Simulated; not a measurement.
# CH₆AuNS: one molecule under many settings

Aim: run CH₆AuNS under a spread of inputs, and see what each costs and gives.

Computed with an electronic-structure code, Gaussian basis. Level: the settings change from run to run.

## (1) The geometry

The structure was relaxed beforehand with PBE0-D4 in a triple-zeta def2 set. Au takes a core potential in def2 sets; no spin-orbit term is included.

SMILES `C[S][Au-][NH3+]`, 10 atoms, charge 0, spin multiplicity 1.

Atoms are counted from 1 here; the program's logs count them from 0.

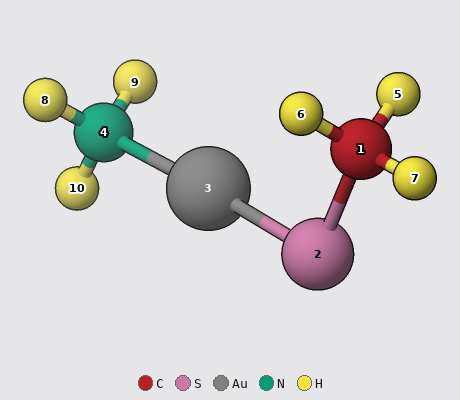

The structure; carbon red, sulfur pink, gold grey, nitrogen teal, hydrogen yellow; atoms are numbered from 1 in the order of the file.

## (2) PBE0/x2c-TZVPPall

File in.yaml:

```yaml
crystal:
  periodic: [false, false, false]
  atoms:
    - {symbol: C, position_ang: [0.035340, 1.955119, -1.587956]}
    - {symbol: S, position_ang: [1.431334, 1.271202, -0.648134]}
    - {symbol: Au, position_ang: [0.544683, -0.443165, 0.504082]}
    - {symbol: N, position_ang: [-0.213861, -2.086666, 1.633761]}
    - {symbol: H, position_ang: [-0.382150, 1.227614, -2.283757]}
    - {symbol: H, position_ang: [-0.752739, 2.326827, -0.933383]}
    - {symbol: H, position_ang: [0.430615, 2.794825, -2.163006]}
    - {symbol: H, position_ang: [-0.939873, -1.787492, 2.275330]}
    - {symbol: H, position_ang: [-0.601501, -2.801207, 1.027647]}
    - {symbol: H, position_ang: [0.531053, -2.508154, 2.178217]}
basis:
  gaussian: {orbitals: x2c-TZVPPall}
hamiltonian: {xc: {name: PBE0}}
```

Launch:

```
$ dft run in.yaml --threads 4 --pin off --events-out ev --progress --plain --max-ram 10444MiB
```

Log:

```text
Functional definition: PBE0
  name "PBE0"
  cite "Adamo & Barone, J. Chem. Phys. 110, 6158 (1999) doi:10.1063/1.478522"
  cite "Perdew, Burke & Ernzerhof, Phys. Rev. Lett. 77, 3865 (1996) doi:10.1103/PhysRevLett.77.3865"
  parent pbe
  parameter a = 0.25
  parameter kappa = 0.804
  parameter beta = 0.06672455060314922
  exchange = (1 - a)*pbe_x(kappa = kappa, mu = beta*pi^2/3) + a*exact_x
  correlation = pbe_c(beta = beta)
1983 factors; their error is unknown
mean field evaluation 1: about -530972.2090 eV, gradient 6.3e1 eV
mean field evaluation 2: about -530967.5516 eV, gradient 7.5e1 eV
mean field evaluation 4: about -530980.1513 eV, gradient 3.7e0 eV
mean field evaluation 8: about -530980.8971 eV, gradient 6.9e-1 eV
mean field evaluation 16: about -530980.8973 eV, gradient 4.5e-5 eV
mean field -530980.89727591 eV, -19513.1880631107 hartree, gradient 4.5e-5 eV, S^2 0.000000; 0 other end points of the search recorded, 0 dependent functions left out
reference -530980.89731441 eV, -19513.1880645257 hartree; 57, 57 occupied and 228, 228 virtual orbitals, 1983 factors
Total energy: -530980.89731441 eV, -19513.1880645257 hartree
Relativity: scalar
```

It took 7.5 s on 4 threads of Arm Neoverse V1, shared host; peak memory 1 GiB.

## (3) MP2/def2-SVPD

This run has multiplicity 3, restricted open-shell orbitals, high accuracy, the search for lower states set to full.

in.yaml: that of step 2 with these lines changed.

```diff
@@ -14,3 +14,8 @@
 basis:
-  gaussian: {orbitals: x2c-TZVPPall}
-hamiltonian: {xc: {name: PBE0}}
+  gaussian: {orbitals: def2-SVPD}
+magnetization: {spin_polarized: false, initial_magnetization: 2}
+hamiltonian: {xc: {name: HF}}
+correlation: {method: mp2}
+accuracy: high
+scf: {lower_state_search: full}
+output: {forces: true}
```

The command is unchanged.

Log (excerpt; [...] marks lines left out):

```text
Functional definition: HF
  name "HF"
  cite "Fock, Z. Phys. 61, 126 (1930) doi:10.1007/BF01340294"
  parent pbe
[...]
3065 factors; integrals over basis functions are off by at most 3.6e-9 eV
[...]
mean field -17084.44789594 eV, -627.8418799211 hartree, gradient 2.7e-8 eV, S^2 2.000000; 21 other end points of the search recorded, 0 dependent functions left out
[...]
7 core orbitals not correlated: weight in the atoms' cores, before any rotation towards them, 1.000 or more for the frozen orbitals, at most 0.000 for the correlated occupied ones
reference -17084.44789594 eV, -627.8418799211 hartree; 21, 19 occupied and 122, 124 virtual orbitals, 3065 factors
second order -23.81868415 eV of doubles, -0.10050103 eV of singles
[...]
Total energy: -17108.36708111 eV, -628.7208937632 hartree
Atom 0 at     0.035340     1.955119    -1.587956 Å, force     0.638352     0.231424    -0.013170 eV/Å
Atom 1 at     1.431334     1.271202    -0.648134 Å, force     0.827276     1.218520    -0.764790 eV/Å
Atom 2 at     0.544683    -0.443165     0.504082 Å, force    -0.906746     0.338015    -0.524052 eV/Å
Atom 3 at    -0.213861    -2.086666     1.633761 Å, force     0.168190    -0.484037     0.440249 eV/Å
Atom 4 at    -0.382150     1.227614    -2.283757 Å, force    -0.124464    -0.510886    -0.046496 eV/Å
Atom 5 at    -0.752739     2.326827    -0.933383 Å, force    -0.259679    -0.109758     0.446250 eV/Å
Atom 6 at     0.430615     2.794825    -2.163006 Å, force    -0.001493     0.111348    -0.091052 eV/Å
Atom 7 at    -0.939873    -1.787492     2.275330 Å, force    -0.538546     0.233935     0.428198 eV/Å
Atom 8 at    -0.601501    -2.801207     1.027647 Å, force    -0.298953    -0.481761    -0.453729 eV/Å
Atom 9 at     0.531053    -2.508154     2.178217 Å, force     0.496065    -0.546800     0.578592 eV/Å
Dipole moment:    -0.098630     0.251833    -0.231981 e Å
```

Run time: 69 s. Hardware: 4 threads of Arm Neoverse V1, shared host; peak memory 1.1 GiB.

Largest force 1.660 eV/Å, dipole 1.71 D.

## (4) revPBE/def2-TZVPD

Set apart from the defaults: atoms shaken by 0.03 Å, D3(BJ) dispersion, high accuracy.

File in.yaml:

```yaml
crystal:
  periodic: [false, false, false]
  atoms:
    - {symbol: C, position_ang: [0.055640, 1.949751, -1.561616]}
    - {symbol: S, position_ang: [1.470855, 1.231458, -0.724126]}
    - {symbol: Au, position_ang: [0.565077, -0.419628, 0.493546]}
    - {symbol: N, position_ang: [-0.235933, -2.071258, 1.598108]}
    - {symbol: H, position_ang: [-0.405182, 1.249194, -2.345352]}
    - {symbol: H, position_ang: [-0.717967, 2.329313, -0.915401]}
    - {symbol: H, position_ang: [0.410399, 2.814788, -2.170082]}
    - {symbol: H, position_ang: [-0.930954, -1.723821, 2.248987]}
    - {symbol: H, position_ang: [-0.544549, -2.885946, 1.030752]}
    - {symbol: H, position_ang: [0.548627, -2.516303, 2.188869]}
basis:
  gaussian: {orbitals: def2-TZVPD}
hamiltonian: {xc: {name: revPBE}, dispersion: d3bj}
accuracy: high
output: {forces: true}
```

The command is unchanged.

Log (excerpt; [...] marks lines left out):

```text
Functional definition: revPBE
  name "revPBE"
  cite "Zhang & Yang, Phys. Rev. Lett. 80, 890 (1998) doi:10.1103/PhysRevLett.80.890"
  cite "Perdew, Burke & Ernzerhof, Phys. Rev. Lett. 77, 3865 (1996) doi:10.1103/PhysRevLett.77.3865"
[...]
3755 factors; integrals over basis functions are off by at most 4.5e-8 eV
[...]
mean field -17156.48936203 eV, -630.4893549684 hartree, gradient 6.2e-8 eV, S^2 0.000000; 0 other end points of the search recorded, 0 dependent functions left out
[...]
reference -17156.48936906 eV, -630.4893552268 hartree; 27, 27 occupied and 190, 190 virtual orbitals, 3755 factors
Total energy: -17157.01744203 eV, -630.5087615504 hartree
Atom 0 at     0.055640     1.949751    -1.561616 Å, force    -0.483486    -0.187198    -2.295502 eV/Å
Atom 1 at     1.470855     1.231458    -0.724126 Å, force     0.578868     0.091090     0.228058 eV/Å
Atom 2 at     0.565077    -0.419628     0.493546 Å, force    -0.037666    -0.284824    -0.106642 eV/Å
Atom 3 at    -0.235933    -2.071258     1.598108 Å, force     2.068778    -1.601878     0.661485 eV/Å
Atom 4 at    -0.405182     1.249194    -2.345352 Å, force     0.407026     0.615502     1.034159 eV/Å
Atom 5 at    -0.717967     2.329313    -0.915401 Å, force    -0.468688     0.082103     0.539036 eV/Å
Atom 6 at     0.410399     2.814788    -2.170082 Å, force     0.084236    -0.248714     0.342182 eV/Å
Atom 7 at    -0.930954    -1.723821     2.248987 Å, force    -0.535997    -0.250300     0.104118 eV/Å
Atom 8 at    -0.544549    -2.885946     1.030752 Å, force    -0.403352     0.782264     0.278895 eV/Å
Atom 9 at     0.548627    -2.516303     2.188869 Å, force    -1.209719     1.001956    -0.785789 eV/Å
Dipole moment:    -0.716807    -1.074338     0.708557 e Å
```

Wall time 13 s (4 threads of Arm Neoverse V1, shared host); peak memory 1.1 GiB.

Largest force 2.699 eV/Å, dipole 7.08 D.

## (5) B2PLYP/def2-TZVP

File in.yaml:

```yaml
crystal:
  periodic: [false, false, false]
  atoms:
    - {symbol: C, position_ang: [0.035340, 1.955119, -1.587956]}
    - {symbol: S, position_ang: [1.431334, 1.271202, -0.648134]}
    - {symbol: Au, position_ang: [0.544683, -0.443165, 0.504082]}
    - {symbol: N, position_ang: [-0.213861, -2.086666, 1.633761]}
    - {symbol: H, position_ang: [-0.382150, 1.227614, -2.283757]}
    - {symbol: H, position_ang: [-0.752739, 2.326827, -0.933383]}
    - {symbol: H, position_ang: [0.430615, 2.794825, -2.163006]}
    - {symbol: H, position_ang: [-0.939873, -1.787492, 2.275330]}
    - {symbol: H, position_ang: [-0.601501, -2.801207, 1.027647]}
    - {symbol: H, position_ang: [0.531053, -2.508154, 2.178217]}
basis:
  gaussian: {orbitals: def2-TZVP}
hamiltonian: {xc: {name: B2PLYP}}
```

Launched as before.

Log (excerpt; [...] marks lines left out):

```text
Functional definition: B2PLYP
  name "B2PLYP"
  cite "Grimme, J. Chem. Phys. 124, 034108 (2006) doi:10.1063/1.2148954"
  cite "Becke, Phys. Rev. A 38, 3098 (1988) doi:10.1103/PhysRevA.38.3098"
  cite "Lee, Yang & Parr, Phys. Rev. B 37, 785 (1988) doi:10.1103/PhysRevB.37.785"
[...]
1285 factors; integrals over basis functions are off by at most 1.0e-3 eV
[...]
mean field -17136.73311929 eV, -629.7633264389 hartree, gradient 6.1e-6 eV, S^2 0.000000; 0 other end points of the search recorded, 0 dependent functions left out
7 core orbitals not correlated: weight in the atoms' cores, before any rotation towards them, 1.000 or more for the frozen orbitals, at most 0.000 for the correlated occupied ones
reference -17136.73329843 eV, -629.7633330224 hartree; 20, 20 occupied and 148, 148 virtual orbitals, 1285 factors
second order -33.43255278 eV of doubles, -0.00000000 eV of singles
Total energy: -17145.76008768 eV, -630.0950614088 hartree
```

Wall time 3.7 s (4 threads of Arm Neoverse V1, shared host); peak memory 0.38 GiB.

## (6) B97M-V/def2-SVPD

Set apart from the defaults: charge -1, multiplicity 2, finite nuclei.

in.yaml: that of step 5 with these lines changed.

```diff
@@ -14,3 +14,6 @@
 basis:
-  gaussian: {orbitals: def2-TZVP}
-hamiltonian: {xc: {name: B2PLYP}}
+  gaussian: {orbitals: def2-SVPD, nuclear_model: gaussian}
+total_charge: -1
+magnetization: {spin_polarized: true, initial_magnetization: 1}
+hamiltonian: {xc: {name: B97M-V}}
+output: {forces: true}
```

The command is unchanged.

Log (excerpt; [...] marks lines left out):

```text
Functional definition: B97M-V
  name "B97M-V"
  cite "Mardirossian & Head-Gordon, J. Chem. Phys. 142, 074111 (2015) doi:10.1063/1.4907719"
  cite "Becke, J. Chem. Phys. 107, 8554 (1997) doi:10.1063/1.475007"
  cite "Vydrov & Van Voorhis, J. Chem. Phys. 133, 244103 (2010) doi:10.1063/1.3521275"
  # Of w^i u^j: cxij and so on, Table III.
[...]
  gx(w, u) = cx00 + cx01*u + cx02*u^2 + (cx10 + cx11*u)*w
  gss(w, u) = css00 + css02*u^2 + css10*w + (css32*w^3 + css42*w^4)*u^2
  gos(w, u) = cos00 + cos01*u + cos03*u^3 + cos10*w + cos32*w^3*u^2
[...]
      + integral(e_c_pw_mod_opposite_spin*gos(b97_w_opposite, b97_u_opposite)) + vv10(b, c)
1325 factors; their error is unknown
[...]
mean field -17146.17461598 eV, -630.1102950426 hartree, gradient 1.1e-5 eV, S^2 0.750909; 4 other end points of the search recorded, 0 dependent functions left out
[...]
Atom 0 at     0.035340     1.955119    -1.587956 Å, force     0.313228     0.058170     0.038616 eV/Å
Atom 1 at     1.431334     1.271202    -0.648134 Å, force     0.852967     1.100928    -0.662088 eV/Å
Atom 2 at     0.544683    -0.443165     0.504082 Å, force    -0.397211    -0.376775     0.197734 eV/Å
Atom 3 at    -0.213861    -2.086666     1.633761 Å, force     0.108862     0.157113    -0.097873 eV/Å
Atom 4 at    -0.382150     1.227614    -2.283757 Å, force    -0.167785    -0.136004    -0.120345 eV/Å
Atom 5 at    -0.752739     2.326827    -0.933383 Å, force    -0.226199     0.037307     0.092543 eV/Å
Atom 6 at     0.430615     2.794825    -2.163006 Å, force    -0.074691     0.132367    -0.128244 eV/Å
Atom 7 at    -0.939873    -1.787492     2.275330 Å, force    -0.530777     0.074345     0.484492 eV/Å
Atom 8 at    -0.601501    -2.801207     1.027647 Å, force    -0.315094    -0.571110    -0.310166 eV/Å
Atom 9 at     0.531053    -2.508154     2.178217 Å, force     0.436700    -0.476341     0.505330 eV/Å
Dipole moment:    -0.176132    -0.045642    -0.011178 e Å
```

It took 21 s on 4 threads of Arm Neoverse V1, shared host; peak memory 0.53 GiB.

Largest force 1.542 eV/Å, ⟨S²⟩ 0.751.

(Continued in part 2 of 2.)
